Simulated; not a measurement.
# TiSi: a test of stability by relaxation and further scans, part 2 of 3

This session takes TiSi and sets out to disturb the structure and relax it again and break the symmetry and see whether a relaxation comes back.

DFT LDA, scalar-relativistic, plane waves, PAW.

## (6) Relaxation of the disturbed structure

Contents of input.yaml:

```yaml
crystal:
  lattice:
    - [-3.7695186806, 3.5724520422, 0.0]
    - [3.7695186806, 3.5724520422, 0.0]
    - [0.0, -3.5724520422, -4.0875910419]
  atoms:
    - { symbol: Ti, position: [0.4732887258, 0.4747179294, 0.4519619173] }
    - { symbol: Ti, position: [0.9732887258, 0.9747179294, 0.4519619173] }
    - { symbol: Ti, position: [0.4839789196, 0.4739744941, 0.9302665787] }
    - { symbol: Ti, position: [0.9732887258, 0.9747179294, 0.9519619173] }
    - { symbol: Si, position: [0.4732887258, 0.9747179294, 0.9519619173] }
    - { symbol: Si, position: [0.9732887258, 0.4747179294, 0.9519619173] }
    - { symbol: Si, position: [0.4732887258, 0.9747179294, 0.4519619173] }
    - { symbol: Si, position: [0.9732887258, 0.4747179294, 0.4519619173] }
basis:
  ecutwfc: 420
kpoints:
  mp_grid: { grid: [8, 8, 8] }
hamiltonian:
  xc: lda
scf:
  occupations: { method: gaussian, width: 0.15 }
output:
  forces: true
  stress: true
  eigenvalues: true
relax:
  adjacent_minimum: "off"
  f_tol: 0.01
  max_steps: 80
  cell: { stress_tol: 0.1 }
```

On the command line:

```console
dft run input.yaml --threads 2 --pin off --max-ram 5120MiB --backend cpu --events-out ev --progress --plain --runs-dir out
```

The program printed:

```text
Warning: RAYON_NUM_THREADS=2 ignored (pool sized by the plan → 2); use --threads N
Engine: dft, x86_64-unknown-linux-gnu
[... 4 set-up lines as earlier in the session ...]
  exchange = slater_x
  correlation = pw_c
Crystal: 8 atoms, lattice volume = 110.090 Å³
Basis set: ecut = 420 eV, 2151 PW (Γ)
Bands: 40, of which v1, the nominal top of the filled ones, is band 32 counted from 1 (31 counted from 0)
Symmetry: 1 space group operations
Space group: P1 (ITA 1), of the structure as read, at distance tolerance 4.8e-5 Å
k-points: 260 of 512 (time reversal used)
Non-local potential: Ti, projectors of the file, l = 0: 3, l = 1: 2, l = 2: 3, l = 3: 1
Non-local potential: Si, projectors of the file, l = 0: 2, l = 1: 2, l = 2: 2
PAW form: soft (Blöchl's): semilocal exchange-correlation on the pseudo side does not see the compensation charge
PAW frozen core: Ti, regenerated for the run's functional, and the local potential with it (the file was generated under x = pbe(κ = 0.804, μ = 0.2195149727645171), c = pbe(β = 0.06672455060314922))
PAW frozen core: Si, regenerated for the run's functional, and the local potential with it (the file was generated under x = pbe(κ = 0.804, μ = 0.2195149727645171), c = pbe(β = 0.06672455060314922))
PAW one-centre angular grid: Ti, 590 points (default); XC on 64 Gauss nodes
PAW one-centre angular grid: Si, 110 points (default); XC on 64 Gauss nodes
Initial density: superposition of atomic densities (neutral atoms: chi_scale 0, normalization atom), corrected by the library's trained network
Initial wavefunctions: pseudopotential atomic-orbital guess
Functional: x = slater, c = lda
SCF iter   1: F=—  HF=-12240.756880 eV  |F-HF|=—  |Δ(HF+E_count)|=         —  Δρ=6.47e-3  dr2=2.83e-2  ethr=1.77e-3  ⟨swp⟩=5.6  Hψ=42590  notcnv=0
preconditioner: auto → Kerker (q_TF=auto, 2.492 Å⁻¹)  [metal: Δε(μ)=0.006 eV  Ē_g=5.359 eV  σ=0.150 eV  W_gap=0.02  n_scr=26 (ndim 8)  ℏωp=20.0 eV  f_vac=0.000  D(μ)=4.32/eV (n_scr^D=34)]
SCF iter   2: F=—  HF=-12240.750844 eV  |F-HF|=—  |Δ(HF+E_count)|=   6.04e-3  Δρ=3.66e-3  dr2=1.02e-2  ethr=4.42e-5  ⟨swp⟩=1.4  Hψ=12604  notcnv=0
SCF iter   3: F=—  HF=-12240.748311 eV  |F-HF|=—  |Δ(HF+E_count)|=   2.53e-3  Δρ=4.99e-4  dr2=2.05e-4  ethr=1.60e-5  ⟨swp⟩=2.6  Hψ=13765  notcnv=0
SCF iter   4: F=—  HF=-12240.748246 eV  |F-HF|=—  |Δ(HF+E_count)|=   6.44e-5  Δρ=9.25e-5  dr2=7.87e-6  ethr=3.21e-7  ⟨swp⟩=2.7  Hψ=18287  notcnv=0
SCF iter   5: F=—  HF=-12240.748246 eV  |F-HF|=—  |Δ(HF+E_count)|=   7.90e-7  Δρ=2.34e-5  dr2=5.58e-7  ethr=1.23e-8  ⟨swp⟩=2.0  Hψ=13940  notcnv=0
SCF iter   6: F=-12240.748245 eV  HF=-12240.748245 eV  |F-HF|=2.34e-8  |Δ(HF+E_count)|=   9.92e-8  Δρ=5.85e-6  dr2=3.87e-8  ethr=1.56e-10  ⟨swp⟩=8.6  Hψ=41620  notcnv=0
SCF 1 converged in 6 iterations: F = -12240.748245 eV  dr2 = 3.87e-8
relax step   1: F+E_penalty+E_count = -12240.74824538 eV  Δ(F+E_penalty+E_count) = +0.000e0 eV  max|allowed force component| = 1.345e0 eV/Å  Δτ_max = 0.0000 Å  P = +0.500 GPa  Ω = 110.090 Å³  (6 SCF iters, dr2 threshold 1.00e-7 eV, accepted)
Crystal: 8 atoms, lattice volume = 109.615 Å³
Basis set: ecut = 420 eV, 2135 PW (Γ)
Initial density: handed on by an earlier stage of this run
Initial wavefunctions: those handed on with the density
iter 1 solved again at ethr=2.94e-4 eV; its pass at ethr=3.10e-3 eV (dr2=1.88e-1 eV) is discarded
SCF iter   1: F=—  HF=-12240.921227 eV  |F-HF|=—  |Δ(HF+E_count)|=         —  Δρ=1.06e-2  dr2=1.88e-1  ethr=2.94e-4  ⟨swp⟩=1.0  Hψ=48285  notcnv=0
preconditioner: auto → Kerker (q_TF=auto, 2.494 Å⁻¹)  [metal: Δε(μ)=0.005 eV  Ē_g=5.386 eV  σ=0.150 eV  W_gap=0.02  n_scr=26 (ndim 8)  ℏωp=20.1 eV  f_vac=0.000  D(μ)=4.28/eV (n_scr^D=34)]
SCF iter   2: F=—  HF=-12240.887937 eV  |F-HF|=—  |Δ(HF+E_count)|=   3.33e-2  Δρ=5.91e-3  dr2=7.26e-2  ethr=2.93e-4  ⟨swp⟩=1.0  Hψ=10402  notcnv=0
SCF iter   3: F=—  HF=-12240.867841 eV  |F-HF|=—  |Δ(HF+E_count)|=   2.01e-2  Δρ=6.04e-4  dr2=2.82e-4  ethr=1.13e-4  ⟨swp⟩=2.0  Hψ=14175  notcnv=0
SCF iter   4: F=—  HF=-12240.867862 eV  |F-HF|=—  |Δ(HF+E_count)|=   2.12e-5  Δρ=2.30e-4  dr2=4.50e-5  ethr=4.41e-7  ⟨swp⟩=2.3  Hψ=16165  notcnv=0
SCF iter   5: F=—  HF=-12240.867854 eV  |F-HF|=—  |Δ(HF+E_count)|=   7.57e-6  Δρ=3.88e-5  dr2=1.84e-6  ethr=7.03e-8  ⟨swp⟩=2.0  Hψ=13243  notcnv=0
SCF iter   6: F=-12240.867854 eV  HF=-12240.867854 eV  |F-HF|=2.21e-7  |Δ(HF+E_count)|=   4.32e-7  Δρ=1.49e-5  dr2=2.45e-7  ethr=1.25e-9  ⟨swp⟩=7.2  Hψ=42391  notcnv=0
SCF 2 converged in 6 iterations: F = -12240.867854 eV  dr2 = 2.45e-7
relax step   2: F+E_penalty+E_count = -12240.86785351 eV  Δ(F+E_penalty+E_count) = -1.196e-1 eV  max|allowed force component| = 1.565e-1 eV/Å  Δτ_max = 0.1188 Å  P = +0.638 GPa  Ω = 109.615 Å³  energy of the carried Pulay correction = +1.736e-4 eV  (6 SCF iters, dr2 threshold 8.00e-7 eV, accepted)
Crystal: 8 atoms, lattice volume = 110.003 Å³
Basis set: ecut = 420 eV, 2139 PW (Γ)
iter 1 solved again at ethr=6.54e-6 eV; its pass at ethr=3.10e-3 eV (dr2=4.19e-3 eV) is discarded
SCF iter   1: F=—  HF=-12240.877131 eV  |F-HF|=—  |Δ(HF+E_count)|=         —  Δρ=2.10e-3  dr2=4.41e-3  ethr=6.54e-6  ⟨swp⟩=2.7  Hψ=49655  notcnv=0
preconditioner: auto → Kerker (q_TF=auto, 2.493 Å⁻¹)  [metal: Δε(μ)=0.007 eV  Ē_g=5.370 eV  σ=0.150 eV  W_gap=0.03  n_scr=26 (ndim 8)  ℏωp=20.0 eV  f_vac=0.000  D(μ)=4.31/eV (n_scr^D=34)]
SCF iter   2: F=—  HF=-12240.876317 eV  |F-HF|=—  |Δ(HF+E_count)|=   8.13e-4  Δρ=1.15e-3  dr2=1.56e-3  ethr=6.54e-6  ⟨swp⟩=1.0  Hψ=10400  notcnv=0
SCF iter   3: F=—  HF=-12240.875864 eV  |F-HF|=—  |Δ(HF+E_count)|=   4.54e-4  Δρ=1.35e-4  dr2=3.12e-5  ethr=2.44e-6  ⟨swp⟩=2.0  Hψ=14210  notcnv=0
SCF iter   4: F=—  HF=-12240.875852 eV  |F-HF|=—  |Δ(HF+E_count)|=   1.18e-5  Δρ=5.20e-5  dr2=1.79e-6  ethr=4.88e-8  ⟨swp⟩=2.0  Hψ=14359  notcnv=0
iter 5 did not close the SCF: its close was put off for the readings that it lacked (scf_convergence_deferred on its scf_iter line)
SCF iter   5: F=-12240.875852 eV  HF=-12240.875852 eV  |F-HF|=1.98e-7  |Δ(HF+E_count)|=   1.97e-7  Δρ=1.48e-5  dr2=2.15e-7  ethr=2.80e-9  ⟨swp⟩=2.6  Hψ=18879  notcnv=0
SCF iter   6: F=-12240.875852 eV  HF=-12240.875852 eV  |F-HF|=2.52e-9  |Δ(HF+E_count)|=   5.95e-8  Δρ=2.94e-6  dr2=7.50e-9  ethr=3.35e-10  ⟨swp⟩=2.8  Hψ=37954  notcnv=0
SCF 3 converged in 6 iterations: F = -12240.875852 eV  dr2 = 7.50e-9
relax step   3: F+E_penalty+E_count = -12240.87585167 eV  Δ(F+E_penalty+E_count) = -7.998e-3 eV  max|allowed force component| = 2.453e-3 eV/Å  Δτ_max = 0.0230 Å  P = +0.077 GPa  Ω = 110.003 Å³  energy of the carried Pulay correction = +3.169e-5 eV  (6 SCF iters, dr2 threshold 8.00e-7 eV, accepted)
Crystal: 8 atoms, lattice volume = 110.130 Å³
Basis set: ecut = 420 eV, 2155 PW (Γ)
iter 1 solved again at ethr=2.90e-7 eV; its pass at ethr=3.10e-3 eV (dr2=1.86e-4 eV) is discarded
SCF iter   1: F=—  HF=-12240.876233 eV  |F-HF|=—  |Δ(HF+E_count)|=         —  Δρ=4.86e-4  dr2=2.39e-4  ethr=2.90e-7  ⟨swp⟩=3.1  Hψ=51817  notcnv=0
preconditioner: auto → Kerker (q_TF=auto, 2.492 Å⁻¹)  [metal: Δε(μ)=0.028 eV  Ē_g=5.367 eV  σ=0.150 eV  W_gap=0.11  n_scr=26 (ndim 8)  ℏωp=20.0 eV  f_vac=0.000  D(μ)=4.30/eV (n_scr^D=34)]
SCF iter   2: F=—  HF=-12240.876184 eV  |F-HF|=—  |Δ(HF+E_count)|=   4.86e-5  Δρ=2.76e-4  dr2=8.29e-5  ethr=2.90e-7  ⟨swp⟩=1.0  Hψ=10406  notcnv=0
SCF iter   3: F=—  HF=-12240.876159 eV  |F-HF|=—  |Δ(HF+E_count)|=   2.56e-5  Δρ=2.74e-5  dr2=8.32e-7  ethr=1.30e-7  ⟨swp⟩=2.0  Hψ=13575  notcnv=0
iter 4 did not close the SCF: its close was put off for the readings that it lacked (scf_convergence_deferred on its scf_iter line)
SCF iter   4: F=-12240.876159 eV  HF=-12240.876159 eV  |F-HF|=9.85e-9  |Δ(HF+E_count)|=   2.28e-7  Δρ=7.43e-6  dr2=3.62e-8  ethr=1.30e-9  ⟨swp⟩=2.0  Hψ=14319  notcnv=0
iter 5 did not close the SCF: its close was put off for the readings that it lacked (scf_convergence_deferred on its scf_iter line)
SCF iter   5: F=-12240.876159 eV  HF=-12240.876159 eV  |F-HF|=4.94e-9  |Δ(HF+E_count)|=   3.27e-9  Δρ=2.21e-6  dr2=5.41e-9  ethr=5.66e-11  ⟨swp⟩=2.5  Hψ=17753  notcnv=0
SCF iter   6: F=-12240.876159 eV  HF=-12240.876159 eV  |F-HF|=8.91e-11  |Δ(HF+E_count)|=   1.43e-9  Δρ=4.58e-7  dr2=1.94e-10  ethr=8.45e-12  ⟨swp⟩=1.2  Hψ=30506  notcnv=0
the search or the solves at the SCF's close seem to have found levels that the self-consistency loop had missed (the run counts 2). By its estimate they hold under 1e-12 electrons; where the run keeps them, the occupations were computed again with them
SCF 4 converged in 6 iterations: F = -12240.876159 eV  dr2 = 1.94e-10
relax step   4: F+E_penalty+E_count = -12240.87615852 eV  Δ(F+E_penalty+E_count) = -3.068e-4 eV  max|allowed force component| = 5.272e-4 eV/Å  Δτ_max = 0.0041 Å  P = -0.103 GPa  Ω = 110.130 Å³  energy of the carried Pulay correction = -1.424e-5 eV  (6 SCF iters, dr2 threshold 3.45e-7 eV, accepted)
Crystal: 8 atoms, lattice volume = 110.072 Å³
Basis set: ecut = 420 eV, 2149 PW (Γ)
iter 1 solved again at ethr=8.87e-9 eV; its pass at ethr=3.10e-3 eV (dr2=5.68e-6 eV) is discarded
SCF iter   1: F=—  HF=-12240.876283 eV  |F-HF|=—  |Δ(HF+E_count)|=         —  Δρ=9.49e-5  dr2=1.01e-5  ethr=8.87e-9  ⟨swp⟩=3.5  Hψ=50845  notcnv=1
preconditioner: auto → Kerker (q_TF=auto, 2.493 Å⁻¹)  [metal: Δε(μ)=0.029 eV  Ē_g=5.368 eV  σ=0.150 eV  W_gap=0.11  n_scr=26 (ndim 8)  ℏωp=20.0 eV  f_vac=0.000  D(μ)=4.31/eV (n_scr^D=34)]
SCF iter   2: F=—  HF=-12240.876281 eV  |F-HF|=—  |Δ(HF+E_count)|=   1.97e-6  Δρ=5.25e-5  dr2=3.01e-6  ethr=8.87e-9  ⟨swp⟩=2.2  Hψ=13007  notcnv=0
iter 3 did not close the SCF: its close was put off for the readings that it lacked (scf_convergence_deferred on its scf_iter line)
SCF iter   3: F=-12240.876280 eV  HF=-12240.876280 eV  |F-HF|=8.76e-8  |Δ(HF+E_count)|=   8.68e-7  Δρ=8.71e-6  dr2=1.18e-7  ethr=4.71e-9  ⟨swp⟩=2.2  Hψ=13878  notcnv=0
iter 4 did not close the SCF: its close was put off for the readings that it lacked (scf_convergence_deferred on its scf_iter line)
SCF iter   4: F=-12240.876280 eV  HF=-12240.876280 eV  |F-HF|=4.25e-9  |Δ(HF+E_count)|=   3.86e-8  Δρ=2.53e-6  dr2=6.80e-9  ethr=1.84e-10  ⟨swp⟩=2.1  Hψ=14849  notcnv=0
iter 5 did not close the SCF: its close was put off for the readings that it lacked (scf_convergence_deferred on its scf_iter line)
SCF iter   5: F=-12240.876280 eV  HF=-12240.876280 eV  |F-HF|=2.13e-10  |Δ(HF+E_count)|=   2.09e-9  Δρ=7.72e-7  dr2=4.90e-10  ethr=1.06e-11  ⟨swp⟩=2.6  Hψ=18419  notcnv=0
SCF iter   6: F=-12240.876280 eV  HF=-12240.876280 eV  |F-HF|=7.28e-12  |Δ(HF+E_count)|=  6.55e-11  Δρ=1.07e-7  dr2=9.74e-12  ethr=1.00e-12  ⟨swp⟩=1.1  Hψ=25045  notcnv=0
SCF 5 converged in 6 iterations: F = -12240.876280 eV  dr2 = 9.74e-12
relax step   5: F+E_penalty+E_count = -12240.87627969 eV  Δ(F+E_penalty+E_count) = -1.212e-4 eV  max|allowed force component| = 7.011e-4 eV/Å  Δτ_max = 0.0001 Å  P = -0.010 GPa  Ω = 110.072 Å³  energy of the carried Pulay correction = +6.665e-6 eV  (6 SCF iters, dr2 threshold 1.61e-7 eV, accepted)
Initial wavefunctions: pseudopotential atomic-orbital guess (no wavefunctions were taken with the density)
iter 1 solved again at ethr=1.22e-7 eV; its pass at ethr=3.10e-3 eV (dr2=7.82e-5 eV) is discarded
SCF iter   1: F=—  HF=-12240.876275 eV  |F-HF|=—  |Δ(HF+E_count)|=         —  Δρ=1.60e-6  dr2=4.14e-10  ethr=1.22e-7  ⟨swp⟩=3.4  Hψ=67687  notcnv=0
eigensolver tolerance schedule: the retry pair's looser diagonalisation over-reported the residual by 189084.46 of it (diagonalisation noise at an unbounded share of the residual, at the tolerance the schedule requests for it); recorded, not acted on — ethr = c·dr2/N_el stays at c = 1.0e-1
preconditioner: auto → Kerker (q_TF=auto, 2.493 Å⁻¹)  [metal: Δε(μ)=0.029 eV  Ē_g=5.367 eV  σ=0.150 eV  W_gap=0.11  n_scr=26 (ndim 8)  ℏωp=20.0 eV  f_vac=0.000  D(μ)=4.31/eV (n_scr^D=34)]
SCF iter   2: F=—  HF=-12240.876275 eV  |F-HF|=—  |Δ(HF+E_count)|=   2.12e-7  Δρ=8.23e-7  dr2=1.02e-10  ethr=1.00e-12  ⟨swp⟩=3.2  Hψ=23143  notcnv=0
iter 3 did not close the SCF: its close was put off for the readings that it lacked (scf_convergence_deferred on its scf_iter line)
SCF iter   3: F=-12240.876275 eV  HF=-12240.876275 eV  |F-HF|=1.82e-12  |Δ(HF+E_count)|=  1.38e-10  Δρ=1.93e-7  dr2=1.10e-11  ethr=1.00e-12  ⟨swp⟩=1.0  Hψ=10396  notcnv=0
iter 4 did not close the SCF: its close was put off for the readings that it lacked (scf_convergence_deferred on its scf_iter line)
SCF iter   4: F=-12240.876275 eV  HF=-12240.876275 eV  |F-HF|=0.00e0  |Δ(HF+E_count)|=  3.64e-12  Δρ=2.86e-8  dr2=3.70e-13  ethr=1.00e-12  ⟨swp⟩=1.0  Hψ=10396  notcnv=0
iter 5 did not close the SCF: its close was put off for the readings that it lacked (scf_convergence_deferred on its scf_iter line)
SCF iter   5: F=-12240.876275 eV  HF=-12240.876275 eV  |F-HF|=0.00e0  |Δ(HF+E_count)|=    0.00e0  Δρ=9.26e-9  dr2=6.45e-14  ethr=1.00e-12  ⟨swp⟩=1.0  Hψ=10396  notcnv=0
iter 6 did not close the SCF: its close was put off for the readings that it lacked (scf_convergence_deferred on its scf_iter line)
SCF iter   6: F=-12240.876275 eV  HF=-12240.876275 eV  |F-HF|=0.00e0  |Δ(HF+E_count)|=    0.00e0  Δρ=1.45e-9  dr2=3.22e-15  ethr=1.00e-12  ⟨swp⟩=1.0  Hψ=10396  notcnv=0
SCF iter   7: F=-12240.876275 eV  HF=-12240.876275 eV  |F-HF|=0.00e0  |Δ(HF+E_count)|=    0.00e0  Δρ=1.99e-10  dr2=3.67e-17  ethr=1.00e-12  ⟨swp⟩=1.1  Hψ=22160  notcnv=0
SCF 6 converged in 7 iterations: F = -12240.876275 eV  dr2 = 3.67e-17
relax step   6: F+E_penalty+E_count = -12240.87627496 eV  Δ(F+E_penalty+E_count) = +4.729e-6 eV  max|allowed force component| = 7.011e-4 eV/Å  Δτ_max = 0.0000 Å  P = -0.010 GPa  Ω = 110.072 Å³  stress off target by 3.78e-2 GPa  SCF on the basis re-selected at this cell (its energy is not comparable with the rows above)  (7 SCF iters)
basis re-selected at this cell: Δ(F+E_penalty+E_count) = +4.729e-6 eV, ΔP = -0.000 GPa vs the last step (what re-selecting the basis moved, of the pressure what is left beyond the Pulay correction that the steps carried, after the strain that the cell walked since its last selection, with what the two solves' SCF thresholds leave and, on support functions, any second-order correction that the steps lacked; it is no measure of the basis error at this ecutwfc). This SCF's stress stands 3.78e-2 GPa from its target on what of the cell is left free (relax.cell.stress_tol is 1.00e-1 GPa) and its largest allowed force component is 7.01e-4 eV/Å (relax.f_tol is 1.00e-2 eV/Å): within both
SCF converged after 7 iterations
Free energy (F): -12240.876275 eV
Harris-Foulkes:  -12240.876275 eV  (|F-HF|=0.00e0)
Internal energy: -12240.827765 eV  (E = F + TS)
E sigma→0 (E₀):  -12240.852020 eV
Entropy (-TS):   -0.048510 eV (-6.064 meV/atom)
Fermi energy:    14.111445 eV
--- Per-component energies (eV) ---
  E_band       = -457.437620
  E_kinetic    = 1279.086636
  E_local      = -3741.532799  (includes V_loc(G=0)·N_el)
  E_nonlocal   = 156.945466
  E_hartree    = 1621.659839
  E_xc         = -618.590682
  E_vxc        = -691.771678  (∫ρ·V_xc dr)
  E_paw        = -5943.773330  (= ΣΔE_a)
  E_vpaw       = -703.485344  (= ΣTr[D̂ρ^β])
  E_aug_tail   = 0.000421  (compensation charges beyond the density's cutoff)
  E_ewald      = -4996.264439
  E_core_change = 1.641124  (= ΣΔE_core)
  E_smearing   = -0.048510  (= −TS)
  E_closure    = 0.000000  (closes the sum)
  Σ components = -12240.876275   (vs F -12240.876275, Δ=0.00e0)
--- Forces (eV/Å), atoms counted from 1 ---
  atom   1  Ti     0.00014899     0.00006526     0.00009531
  atom   2  Ti    -0.00004687     0.00000506    -0.00002399
  atom   3  Ti     0.00055133     0.00002653    -0.00002699
  atom   4  Ti    -0.00070114    -0.00001860     0.00006623
  atom   5  Si    -0.00000953    -0.00009499    -0.00008524
  atom   6  Si     0.00001096     0.00002210    -0.00001558
  atom   7  Si    -0.00002513    -0.00001333    -0.00031455
  atom   8  Si     0.00007141     0.00000257     0.00031219
  max |Σ_I F_I| component: 7.39e-6 eV/Å
--- Stress (GPa, compression-positive) ---
       -0.036559       0.000123      -0.008757
        0.000123      -0.016642      -0.001011
       -0.008757      -0.001011       0.023916
  P = ⅓ Tr σ = -0.0098 GPa (-0.098 kbar)
--- Band table (eV; the first three rows and the last of 260) ---
  k-point 0: bands = ["-41.9110", "-41.8090", "-41.8090", "-41.7184", "-18.8129", "-18.8129", "-18.7442", "-18.6566", "-18.6497", "-18.5895", "-18.5895", "-18.4678", "-18.1497", "-18.0325", "-18.0324", "-18.0302", "2.0040", "5.9433", "5.9434", "8.2520", "9.0663", "9.0663", "10.3771", "11.4689", "11.5569", "11.5571", "12.2833", "12.3217", "12.3226", "12.4391", "12.7180", "12.7897", "13.0458", "13.6098", "15.4517", "15.4518", "15.9090", "15.9293", "15.9294", "16.1387"]
  k-point 1: bands = ["-41.9037", "-41.8091", "-41.8091", "-41.7257", "-18.7839", "-18.7839", "-18.7198", "-18.6427", "-18.6379", "-18.5899", "-18.5899", "-18.4747", "-18.1697", "-18.0623", "-18.0622", "-18.0604", "2.1473", "5.8451", "5.8452", "7.6951", "9.3405", "9.3406", "10.4955", "11.1234", "11.1235", "11.5946", "12.2261", "12.5189", "12.7959", "12.7960", "12.8662", "12.8918", "13.2729", "13.6837", "15.4448", "15.4449", "15.8039", "15.9452", "15.9453", "16.0112"]
  k-point 2: bands = ["-41.8829", "-41.8094", "-41.8093", "-41.7467", "-18.7012", "-18.7012", "-18.6491", "-18.6228", "-18.5908", "-18.5908", "-18.5846", "-18.4942", "-18.2263", "-18.1468", "-18.1468", "-18.1449", "2.5711", "5.6459", "5.6460", "6.5343", "10.0466", "10.0467", "10.5798", "10.5798", "10.8976", "11.9207", "12.1076", "12.5632", "12.7413", "13.0615", "13.4535", "13.4536", "13.8987", "14.2081", "15.3414", "15.3415", "15.4188", "15.4189", "15.5141", "16.0817"]
  k-point 259: bands = ["-41.8129", "-41.8129", "-41.8115", "-41.8115", "-18.6000", "-18.6000", "-18.5531", "-18.5531", "-18.4694", "-18.4694", "-18.4045", "-18.4045", "-18.4015", "-18.4015", "-18.3918", "-18.3918", "4.8267", "4.8271", "5.0519", "5.0523", "9.4915", "9.4915", "11.6815", "11.6816", "11.7336", "11.7336", "11.9231", "11.9232", "12.1319", "12.1320", "14.6430", "14.6431", "14.9200", "14.9200", "14.9518", "14.9518", "15.4755", "15.4755", "15.5117", "15.5117"]
--- Relaxed structure (5 steps of the walk, 5 accepted, 1 SCFs on fresh bases) ---
  F+E_penalty+E_count = -12240.87627496 eV   max|allowed force component| = 7.011e-4 eV/Å   (the final SCF, on the basis selected at the relaxed cell)
  cell:  # Å, volume = 110.0722 Å³
    - [-3.7703087439870404, 3.5742846413911846, -0.0007476998739582331]
    - [3.770306126979151, 3.57428188002168, 0.0007838789460727286]
    - [-0.00082909829267645, -3.574303958710119, -4.083981443970002]
  atoms:
    - { symbol: Ti, position: [0.4746655453776962, 0.47458801943092616, 0.44925435848529255] }
    - { symbol: Ti, position: [0.9745867324628068, 0.9746627258740368, 0.4492505144553369] }
    - { symbol: Ti, position: [0.47489532380573707, 0.4743552056117288, 0.94925197728379] }
    - { symbol: Ti, position: [0.9743562800783254, 0.9748986422381938, 0.9492533505381351] }
    - { symbol: Si, position: [0.47440568329623406, 0.9744062710721612, 0.9491845533009121] }
    - { symbol: Si, position: [0.9748412550698867, 0.4748414530409441, 0.949307719523177] }
    - { symbol: Si, position: [0.4743777358752574, 0.9743782370067584, 0.4488094268003571] }
    - { symbol: Si, position: [0.9748714442340567, 0.47486944562525046, 0.44968809941299864] }
```

It took 3 min on 2 threads of Intel Xeon 6975P-C (Granite Rapids), shared host; peak memory 1.1 GiB.

The steps of the relaxation:

```csv
step,E - E(step 1) (eV/cell),largest force component (eV/Å),pressure (GPa),volume (Å³)
1,0.0000,1.3447,0.50,110.09
2,-0.1196,0.1565,0.64,109.61
3,-0.1276,0.0025,0.08,110.00
4,-0.1279,0.0005,-0.10,110.13
5,-0.1280,0.0007,-0.01,110.07
6,-0.1280,0.0007,-0.01,110.07
```

Step 1 is the start. Step 6 repeats the geometry before it on a plane-wave basis chosen anew for that cell, so its energy need not be comparable with the rows above.

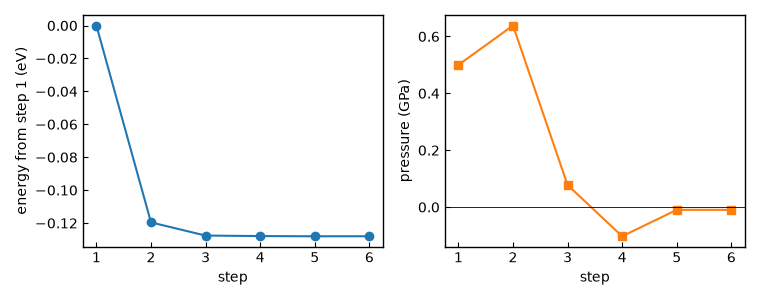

Energy and pressure along the relaxation.

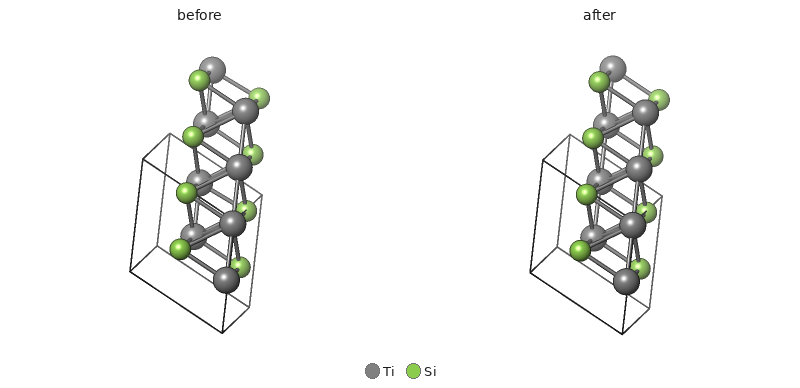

Before and after, at one scale.

|  | before | after | change |
| --- | --- | --- | --- |
| a (Å) | 5.193 | 5.195 | 0.0 % |
| b (Å) | 5.193 | 5.195 | 0.0 % |
| c (Å) | 5.429 | 5.427 | 0.0 % |
| α (°) | 116.92 | 116.96 | 0.0 % |
| β (°) | 116.92 | 116.93 | 0.0 % |
| γ (°) | 93.08 | 93.06 | 0.0 % |
| volume (Å³/atom) | 13.76 | 13.76 | 0.0 % |
| shortest distance (Å) | 2.490 | 2.597 | +4.3 % |
| space group (0.01 Å) | P1 | Cmmm | changed |

[end of part 2 of 3]
